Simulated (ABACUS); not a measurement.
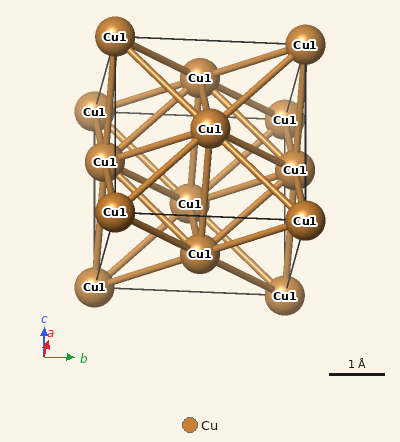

**Figure 1.** The structure (ball-and-stick view of the cell 4 times as large as that of the calculation, set on its symmetry axes, seen at an oblique angle; atoms are numbered from 1 in the order of the input). Near neighbours in the crystal (not all of them lie inside the picture): Cu has 12 Cu at 2.50 Å.

# Cu: single-point calculation at one volume of an equation of state (part 1 of 2)

- system: Cu (Fm-3m, 1 atom in the cell)
- method: Kohn-Sham DFT of a periodic cell, TPSS, SG15 ONCV 1.2 PBE, no spin polarisation (ABACUS 3.10.1)

The structure derives from an entry of the Crystallography Open Database. It belongs to a series of runs on one base structure; here: volume scaled by 0.94.

**Input**
```
INPUT_PARAMETERS
suffix              Cu
calculation         scf
basis_type          pw
pseudo_dir          ./
symmetry            1
dft_functional      MGGA_X_TPSS+MGGA_C_TPSS
ecutwfc             106
pseudo_rcut         10
nspin               1
nbands              14
ks_solver           dav
smearing_method     fd
smearing_sigma      0.00367493
scf_thr             1e-08
scf_nmax            100
mixing_type         broyden
mixing_beta         0.7
cal_force           1
cal_stress          1
mixing_tau          1
kpar                4
```

**File STRU**
```
ATOMIC_SPECIES
Cu 63.5460 Cu_ONCV_PBE-1.2.upf

LATTICE_CONSTANT
1.8897261246

LATTICE_VECTORS
0.0000000000 1.7706018915 1.7706018915
1.7706018915 0.0000000000 1.7706018915
1.7706018915 1.7706018915 0.0000000000

ATOMIC_POSITIONS
Direct

Cu
0.0
1
0.0000000000 0.0000000000 0.0000000000 1 1 1
```

**File KPT**
```
K_POINTS
0
Gamma
8 8 8 0 0 0
```

Machine: 4 threads of Intel Xeon (Sapphire Rapids), 16 GiB of memory available, shared host.

Launched with:
```bash
OMP_NUM_THREADS=1 mpirun -np 4 abacus > log
```

**Output**
```
ABACUS v3.10.1

               Atomic-orbital Based Ab-initio Computation at UStc

 ------------------------------------------------------------------------------------

 READING GENERAL INFORMATION
                           global_out_dir = OUT.Cu/
                           global_in_card = INPUT
                               pseudo_dir = ./
                              orbital_dir =
                                    DSIZE = 4
                                    GSIZE = 1

 READING UNITCELL INFORMATION
                                    ntype = 1
                  lattice constant (Bohr) = 1.88973
              lattice constant (Angstrom) = 1

 READING ATOM TYPE 1
                               atom label = Cu
                      L=0, number of zeta = 1
                      L=1, number of zeta = 1
                      L=2, number of zeta = 1
             number of atom for this type = 1

                        TOTAL ATOM NUMBER = 1
DIRECT COORDINATES
    atom                   x                   y                   z     mag                  vx                  vy                  vz
taud_Cu1            0.0000000000        0.0000000000        0.0000000000  0.0000        0.0000000000        0.0000000000        0.0000000000

                          Volume (Bohr^3) = 74.9186
                             Volume (A^3) = 11.1018

 Lattice vectors: (Cartesian coordinate: in unit of a_0)
                   +0             +1.7706             +1.7706
              +1.7706                  +0             +1.7706
              +1.7706             +1.7706                  +0
 Reciprocal vectors: (Cartesian coordinate: in unit of 2 pi/a_0)
             -0.28239            +0.28239            +0.28239
             +0.28239            -0.28239            +0.28239
             +0.28239            +0.28239            -0.28239
 The esolver type has been set to : ksdft_pw

                PAO radial cut off (Bohr) = 10

 Read in pseudopotential file is Cu_ONCV_PBE-1.2.upf
                     pseudopotential type = NC
          exchange-correlation functional = PBE
                 nonlocal core correction = 0
                        valence electrons = 19
                                     lmax = 2
                           number of zeta = 0
                     number of projectors = 6
                           L of projector = 0
                           L of projector = 0
                           L of projector = 1
                           L of projector = 1
                           L of projector = 2
                           L of projector = 2
 XC functional updated to : MGGA_X_TPSS+MGGA_C_TPSS
          exchange-correlation functional = MGGA_X_TPSS+MGGA_C_TPSS
     initial pseudo atomic orbital number = 0

 SETUP THE ELECTRONS NUMBER
            electron number of element Cu = 19
      total electron number of element Cu = 19
            AUTOSET number of electrons:  = 19
                           occupied bands = 10
                                   NBANDS = 14
                                   NLOCAL = 9

%%%%%%%%%%%%%%%%%%%%%%%%%%%%%%%%%%%%%%%%%%%%%%%%%%%%%%%%%%%%%%%%%%%%%%%%%%%%%%%%%%%%%%%%%%%%%%%%%%%%%%%%%%
 Warning: the number of valence electrons in pseudopotential > 11 for Cu: [Ar] 3d10 4s1
 Pseudopotentials with additional electrons can yield (more) accurate outcomes, but may be less efficient.
 If you're confident that your chosen pseudopotential is appropriate, you can safely ignore this warning.
%%%%%%%%%%%%%%%%%%%%%%%%%%%%%%%%%%%%%%%%%%%%%%%%%%%%%%%%%%%%%%%%%%%%%%%%%%%%%%%%%%%%%%%%%%%%%%%%%%%%%%%%%%

 SETUP THE PLANE WAVE BASIS
 energy cutoff for charge/potential (unit:Ry) = 424
            fft grid for charge/potential = [ 32, 32, 32 ]
                        fft grid division = [ 1, 1, 1 ]
        big fft grid for charge/potential = [ 32, 32, 32 ]
                                     nbxx = 32768
                                     nrxx = 32768

 SETUP PLANE WAVES FOR CHARGE/POTENTIAL
                    number of plane waves = 11017
                         number of sticks = 649

 PARALLEL PW FOR CHARGE/POTENTIAL
     PROC   COLUMNS(POT)             PW
        1            649          11017
 --------------- sum -------------------
        1            649          11017
                            number of |g| = 162
                                  max |g| = 38.2771
                                  min |g| = 0

----------- Double Check Mixing Parameters Begin ------------
mixing_type: broyden
mixing_beta: 0.7
mixing_gg0: 1
mixing_gg0_min: 0.1
mixing_ndim: 8
----------- Double Check Mixing Parameters End ------------

 LATTICE VECTORS: (CARTESIAN COORDINATE: IN UNIT OF A0)
                   +0             +1.7706             +1.7706
              +1.7706                  +0             +1.7706
              +1.7706             +1.7706                  +0
                       right hand lattice = 1
                                   NORM_A = 2.50401
                                   NORM_B = 2.50401
                                   NORM_C = 2.50401
                           ALPHA (DEGREE) = 60
                           BETA  (DEGREE) = 60
                           GAMMA (DEGREE) = 60

 The lattice vectors have been changed (STRU_SIMPLE.cif)

(for optimal symmetric configuration:)
                             BRAVAIS TYPE = 3
                     BRAVAIS LATTICE NAME = 03. Cubic F (face-centered)
                                    ibrav = 3
                                    IBRAV = 3
                                  BRAVAIS = FACE CENTERED CUBIC
                       LATTICE CONSTANT A = 3.5412
Original cell was already a primitive cell.
                        ROTATION MATRICES = 48
              PURE POINT GROUP OPERATIONS = 48
                   SPACE GROUP OPERATIONS = 48
                              POINT GROUP = O_h
               POINT GROUP IN SPACE GROUP = O_h

 SETUP K-POINTS
                                    nspin = 1
                   Input type of k points = Monkhorst-Pack(Gamma)
                                   nkstot = 512
                       right hand lattice = 1
(for reciprocal lattice: )
                             BRAVAIS TYPE = 2
                     BRAVAIS LATTICE NAME = 02. Cubic I (body-centered)
                                    ibrav = 2
                       right hand lattice = 1
(for k-lattice: )
                             BRAVAIS TYPE = 2
                     BRAVAIS LATTICE NAME = 02. Cubic I (body-centered)
                                    ibrav = 2
                       right hand lattice = 1
                        ROTATION MATRICES = 48
                               nkstot_ibz = 29
K-POINTS REDUCTION ACCORDING TO SYMMETRY
     IBZ    DIRECT_X    DIRECT_Y    DIRECT_Z  WEIGHT  ibz2bz
       1  0.00000000  0.00000000  0.00000000  0.0020       0
       2  0.12500000  0.12500000  0.12500000  0.0156       1
       3  0.25000000  0.25000000  0.25000000  0.0156       2
       4  0.37500000  0.37500000  0.37500000  0.0156       3
       5  0.50000000  0.50000000  0.50000000  0.0078       4
       6  0.12500000  0.12500000  0.00000000  0.0117       9
       7  0.25000000  0.25000000  0.12500000  0.0469      10
       8  0.37500000  0.37500000  0.25000000  0.0469      11
       9  0.50000000  0.50000000  0.37500000  0.0469      12
      10  0.50000000  0.37500000  0.37500000  0.0469      13
      11  0.37500000  0.25000000  0.25000000  0.0469      14
      12  0.12500000  0.12500000  0.25000000  0.0234      15
      13  0.25000000  0.25000000  0.00000000  0.0117      18
      14  0.37500000  0.37500000  0.12500000  0.0469      19
      15  0.50000000  0.50000000  0.25000000  0.0469      20
      16 -0.37500000  0.37500000  0.37500000  0.0469      21
      17  0.50000000  0.25000000  0.25000000  0.0234      22
      18  0.37500000  0.37500000  0.00000000  0.0117      27
      19  0.50000000  0.50000000  0.12500000  0.0469      28
      20 -0.25000000  0.37500000  0.37500000  0.0234      29
      21  0.50000000  0.50000000  0.00000000  0.0059      36
      22  0.37500000  0.25000000  0.12500000  0.0469      83
      23  0.50000000  0.37500000  0.25000000  0.0938      84
      24  0.50000000  0.37500000 -0.37500000  0.0469      85
      25  0.50000000  0.37500000  0.12500000  0.0469      92
      26  0.50000000  0.37500000 -0.25000000  0.0938      93
      27 -0.37500000  0.37500000  0.25000000  0.0469      94
      28 -0.12500000  0.50000000  0.37500000  0.0234     101
      29  0.50000000  0.25000000 -0.25000000  0.0117     166

                               nkstot now = 29
[... K-POINTS DIRECT COORDINATES: 29 rows ...]

           k-point number in this process = 8
       minimum distributed K point number = 7
[... stars of the k points ...]

[... K-POINTS CARTESIAN COORDINATES: 8 rows ...]

[... K-POINTS DIRECT COORDINATES: 8 rows ...]

 SETUP PLANE WAVES FOR WAVE FUNCTIONS
     energy cutoff for wavefunc (unit:Ry) = 106
              fft grid for wave functions = [ 32, 32, 32 ]
                    number of plane waves = 1759
                         number of sticks = 199

 PARALLEL PW FOR WAVE FUNCTIONS
     PROC   COLUMNS(POT)             PW
        1            199           1759
 --------------- sum -------------------
        1            199           1759

 SETUP NONLOCAL PSEUDOPOTENTIALS IN PLANE WAVE BASIS
 Cu non-local projectors:
 projector 1 L=0
 projector 2 L=0
 projector 3 L=1
 projector 4 L=1
 projector 5 L=2
 projector 6 L=2
      TOTAL NUMBER OF NONLOCAL PROJECTORS = 18

 Init Non-Local PseudoPotential table :
 Init Non-Local-Pseudopotential done.

                                     npwx = 1411

 -------------------------------------------
 SELF-CONSISTENT
 -------------------------------------------
                                 init_chg = atomic

 PW ALGORITHM --------------- ION=   1  ELEC=   1--------------------------------
 Notice: Threshold on eigenvalues was too large.
 hsover_error=0.19 > DRHO=0.0062377
 Origin diag ethr = 0.01
 New diag ethr = 3.283e-05

 Density error is 0.00535940813706
                          Error Threshold = 3.28300114641e-05
----------------------------------------------------------
     Energy           Rydberg                 eV
----------------------------------------------------------
 E_KohnSham     -365.0198915595      -4966.3504085513
 E_Harris       -365.2157469462      -4969.0151577944
 E_Fermi        1.3765602690         18.7290632983
----------------------------------------------------------

 PW ALGORITHM --------------- ION=   1  ELEC=   2--------------------------------

 Density error is 0.0163134918442
                          Error Threshold = 2.82074112477e-05
----------------------------------------------------------
     Energy           Rydberg                 eV
```
